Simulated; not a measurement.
# VO₂: which moments are parallel?

VO₂, tetragonal, space group P4₂/mnm (No. 136). Collinear spins, LDA+U. Red arrows stand for moments up, blue ones for moments down; the arrows' direction in space is only a way to draw them. Other atoms are drawn small. Thin lines mark a cell that repeats in the calculation.

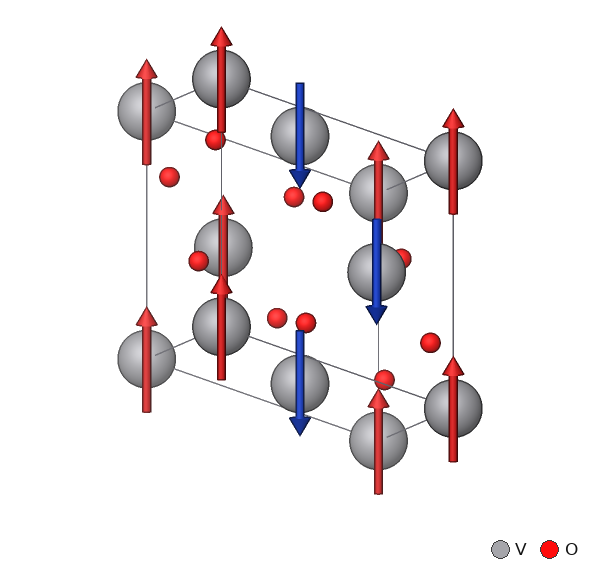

The V atoms carry 0.79 μB each, as the program attributes them to the atoms. Counted once each, as many moments point up as down, so the order is antiferromagnetic; the picture shows some atoms more than once. Seen from any one V atom, both V at 2.87 Å are antiparallel; of the 8 V at 3.51 Å, 4 are parallel and 4 antiparallel; all four V at 4.53 Å are antiparallel. Whether this order is the lowest in energy takes runs of other orders to tell.

Cost of the run (SCF, LDA+U, spin-polarised, VO2, 12 atoms, k-mesh 6×6×12, cutoff 420 eV): 24 s of wall time on 4 threads of Arm Neoverse V2, shared host.
